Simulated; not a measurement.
# KTaO3: band edges, effective masses and transport, part 2 of 3

Wanted: the gap, valleys, effective masses and constant-relaxation-time transport of KTaO3.

DFT PBEsol, scalar-relativistic, plane waves, PAW; PAW set soft_1.

So far, gap on the ground-state mesh (eV): step 2 (a first look on a coarse mesh) 2.12; step 3 (relaxing cell and atoms, k-mesh 6×6×6, smearing width 0.02 eV) 2.14. The relaxed cell has a = 3.984 Å (conventional setting).

## (5) Band mesh and path

A mesh of 12×12×12 points at fixed density shows where the extrema lie and feeds the interpolation.

Input file input.yaml:

```yaml
crystal:
  lattice:
    - [3.9841843831, 0.0, 0.0]
    - [0.0, 3.9841843831, 0.0]
    - [0.0, 0.0, 3.9841843831]
  atoms:
    - { symbol: K, position: [0.5, 0.5, 0.5] }
    - { symbol: Ta, position: [0.0, 0.0, 0.0] }
    - { symbol: O, position: [0.5, 0.0, 0.0] }
    - { symbol: O, position: [0.0, 0.5, 0.0] }
    - { symbol: O, position: [0.0, 0.0, 0.5] }
kpoints:
  mp_grid: { grid: [6, 6, 6] }
  band_path:
    path:
      - [[0.0, 0.0, 0.0], [0.0, 0.5, 0.0], [0.5, 0.5, 0.0], [0.0, 0.0, 0.0], [0.5, 0.5, 0.5], [0.0, 0.5, 0.0]]
      - [[0.5, 0.5, 0.5], [0.5, 0.5, 0.0]]
    npoints: 8
hamiltonian:
  xc: pbesol
  pseudopotentials: { kind: paw, paw: { folder: soft_1 }, xc_functional: pbe }
scf:
  occupations: { method: gaussian, width: 0.01 }
  n_extra_bands: 11
output:
  eigenvalues: true
  boltztrap: { nscf_kmesh: [12, 12, 12] }
basis:
  ecutwfc: 600.0
checkpoint:
  read: start.run
  write: ck
  compress: false
  write_wavefunctions: false
  write_every: 100000
```

Run with:

```sh
$ dft run input.yaml --threads 4 --pin off --max-ram 10240MiB --backend cpu --events-out ev --progress --plain --runs-dir out
```

Numbers of over 12 decimals in the logs are rounded to 6 here.

The log of the run:

```text
Warning: checkpoint.read: basis.xc_grid differs: saved 2, current 1 (points along each axis for each point of the dense box; where the key is left out runs that use forces, runs that use the stress, dielectric runs by a finite field, finite-displacement phonons, runs of phonons.displacement_patterns under a GGA or a meta-GGA, phonons by method: dfpt, dielectric runs by the response, runs on support functions, runs on [...]
[...]
Crystal: 5 atoms, lattice volume = 63.244 Å³
Basis set: ecut = 600 eV, 2103 PW (Γ)
Bands: 31, of which v1, the nominal top of the filled ones, is band 20 counted from 1 (19 counted from 0)
Symmetry: 48 space group operations
[...]
k-points: 20 of 216
[...]
SCF iter   2: F=-13012.041507 eV  HF=-13012.041507 eV  |F-HF|=6.73e-10  |Δ(HF+E_count)|=   1.51e-9  Δρ=2.57e-6  dr2=7.25e-10  ethr=7.10e-12  ⟨swp⟩=4.0  Hψ=1628  notcnv=0
SCF 1 converged in 2 iterations: F = -13012.041507 eV  dr2 = 7.25e-10
[...]
NSCF: frozen V_eff on 50 k-points
[...]
SCF converged after 2 iterations
Free energy (F): -13012.041507 eV
[...]
Internal energy: -13012.041507 eV  (E = F + TS)
E sigma→0 (E₀):  -13012.041507 eV
Fermi energy:    9.702310 eV
[...]
--- Band table (eV; the first three rows and the last of 20) ---
  k-point 0: bands = [... 16 lower, 7.5509, 8.0038, 8.0038, 8.0038, 10.7748, 10.7748, 10.7748, 15.1066, ... 7 higher]
  k-point 1: bands = [... 16 lower, 7.3179, 7.4242, 7.8898, 7.8898, 10.8144, 11.5838, 11.5838, 15.4952, ... 7 higher]
  k-point 2: bands = [... 16 lower, 6.6655, 7.1876, 7.8061, 7.8061, 10.8962, 12.9768, 12.9768, 15.5155, ... 7 higher]
  k-point 19: bands = [... 16 lower, 4.6896, 8.6298, 8.6298, 8.6298, 15.1464, 15.1464, 15.1464, 17.4336, ... 7 higher]
```

Run time: 2.9 s. Hardware: 4 threads of Arm Neoverse V2, shared host; peak memory 0.41 GiB; 11 s of CPU time.

Electronic bands along the path, in eV, zero at the Fermi level of the run; v1 is the highest filled band, c1 the lowest empty one:

```
    point     v4     v3     v2     v1    c1    c2    c3    c4
        Γ  -2.15  -1.70  -1.70  -1.70  1.07  1.07  1.07  5.40
        X  -3.25  -2.63  -1.93  -1.93  1.24  3.97  3.97  5.82
        M  -2.71  -2.52  -2.52  -1.11  4.01  4.01  5.30  6.65
        Γ  -2.15  -1.70  -1.70  -1.70  1.07  1.07  1.07  5.40
        R  -5.01  -1.07  -1.07  -1.07  5.44  5.44  5.44  7.73
        X  -3.25  -2.63  -1.93  -1.93  1.24  3.97  3.97  5.82
jump to R  -5.01  -1.07  -1.07  -1.07  5.44  5.44  5.44  7.73
        M  -2.71  -2.52  -2.52  -1.11  4.01  4.01  5.30  6.65
```

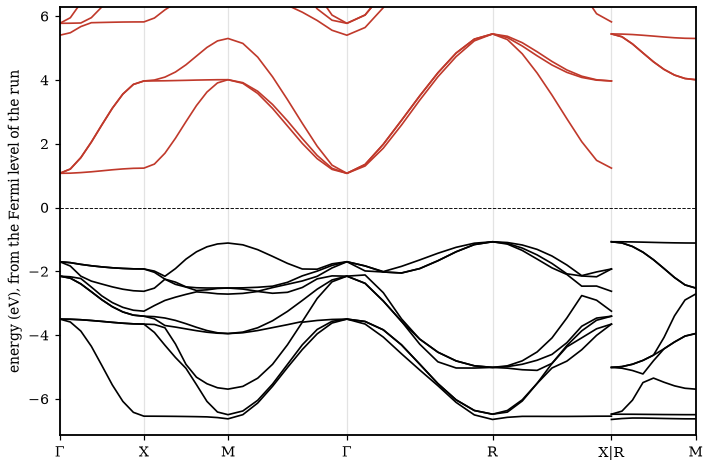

Electronic bands along the path; lines of filled and empty bands in two colours.

The path shows an indirect gap of 2.15 eV (valence top at R, conduction bottom at Γ). The least direct gap is 2.77 eV.

## (6) Effective masses

The curvature is taken from levels at small steps around each extremum, in 13 directions and at two step lengths.

input.yaml, the sections that differ from step 5:

```yaml
kpoints:
  mp_grid: { grid: [6, 6, 6] }
output:
  eigenvalues: true
  eigenstates:
    kpoints:
      - [0.0, 0.0, 0.0]
      - [0.005072821, 0.0, 0.0]
      - [0.0, 0.005072821, 0.0]
      - [0.0, 0.0, 0.005072821]
      - [0.003587026, 0.003587026, 0.0]
      - [0.003587026, -0.003587026, 0.0]
      - [0.003587026, 0.0, 0.003587026]
      - [0.003587026, 0.0, -0.003587026]
      [... 98 more points cut here ...]
# crystal, hamiltonian, scf, basis, checkpoint: as in step 5
```

The log of the run:

```text
[...]
Crystal: 5 atoms, lattice volume = 63.244 Å³
Basis set: ecut = 600 eV, 2103 PW (Γ)
Bands: 31, of which v1, the nominal top of the filled ones, is band 20 counted from 1 (19 counted from 0)
Symmetry: 48 space group operations
[...]
k-points: 20 of 216
[...]
SCF iter   2: F=-13012.041507 eV  HF=-13012.041507 eV  |F-HF|=6.73e-10  |Δ(HF+E_count)|=   1.51e-9  Δρ=2.57e-6  dr2=7.25e-10  ethr=7.10e-12  ⟨swp⟩=4.0  Hψ=1628  notcnv=0
SCF 1 converged in 2 iterations: F = -13012.041507 eV  dr2 = 7.25e-10
[...]
SCF converged after 2 iterations
Free energy (F): -13012.041507 eV
[...]
Internal energy: -13012.041507 eV  (E = F + TS)
E sigma→0 (E₀):  -13012.041507 eV
Fermi energy:    9.702310 eV
[...]
--- Band table (eV; the first three rows and the last of 20) ---
  k-point 0: bands = [... 16 lower, 7.5509, 8.0038, 8.0038, 8.0038, 10.7748, 10.7748, 10.7748, 15.1066, ... 7 higher]
  k-point 1: bands = [... 16 lower, 7.3179, 7.4242, 7.8898, 7.8898, 10.8144, 11.5838, 11.5838, 15.4952, ... 7 higher]
  k-point 2: bands = [... 16 lower, 6.6655, 7.1876, 7.8061, 7.8061, 10.8962, 12.9768, 12.9768, 15.5155, ... 7 higher]
  k-point 19: bands = [... 16 lower, 4.6896, 8.6298, 8.6298, 8.6298, 15.1464, 15.1464, 15.1464, 17.4336, ... 7 higher]
```

Elapsed: 2.8 s, on 4 threads; peak memory 0.44 GiB.

Numbers from this step:

```yaml
gap: 2.145 eV
least_direct_gap_at_the_extrema: 2.771 eV
```

Principal masses from central differences at 0.008 and 0.03 1/Å; none where several bands meet, where no mass tensor could be fitted or where the gap at the point is too small for a parabola. Band extrema:

```
      band  point    k1    k2    k3  valleys in the zone  degeneracy  E - E_VBM (eV)  direct gap there (eV)  m1 (m_e)  m2 (m_e)  m3 (m_e)  DOS mass of one valley (m_e)  conductivity mass (m_e)  non-parabolicity (1/eV)
conduction      Γ     0     0     0                    1           3           2.145                  2.771         -         -         -                             -                        -                        -
   valence      R  -0.5  -0.5  -0.5                    1           3               0                  6.517         -         -         -                             -                        -                        -
```

Cartesian directions of the cell. Directional masses, by row:

```
      band  point  branch from the edge  offset from the edge (eV)  m along 100 (m_e)  m along 010 (m_e)  m along 001 (m_e)  m along 110 (m_e)  m along 101 (m_e)  m along 011 (m_e)  m along 111 (m_e)
conduction      Γ                     1                          0               6.14               6.14               6.14              0.581              0.581              0.581              0.446
conduction      Γ                     2                          0              0.264              0.264              0.264              0.447              0.447              0.447              0.363
conduction      Γ                     3                          0              0.264              0.264              0.264              0.264              0.264              0.264              0.363
   valence      R                     1                          0               23.6               23.6               23.6               3.06               3.06               3.06               2.37
   valence      R                     2                          0              0.985              0.985              0.985               1.37               1.37               1.37               1.21
   valence      R                     3                          0              0.985              0.985              0.985              0.986              0.986              0.986               1.21
```

Band alignment, in eV, zero at the valence-band maximum:

```
              energy (eV)
conduction Γ         2.15
conduction Γ         2.15
conduction Γ         2.15
   valence R         0.00
   valence R         0.00
   valence R         0.00
```

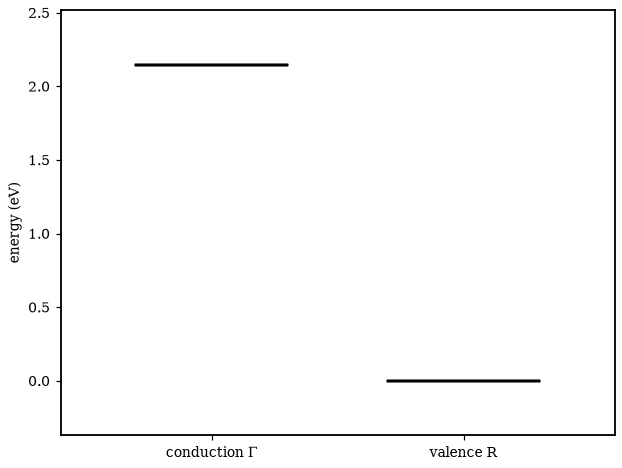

Band alignment.

The refined gap is 2.145 eV, within a few meV of the value on the ground-state mesh. The valence top is threefold here, which spin–orbit coupling would split.

(Continued in part 3 of 3.)

[Launcher and loader lines and one remark on files are left out of these logs.]

[Logs are printed without paths, hosts, clocks, repeated set-up lines and the standing remarks that a program may print on its own settings, such as how far it seeks lower states.]

[Hosts, paths, dates, database ids (printed as entryN), source tags and the programs' standing remarks are cut or masked in the printed files.]
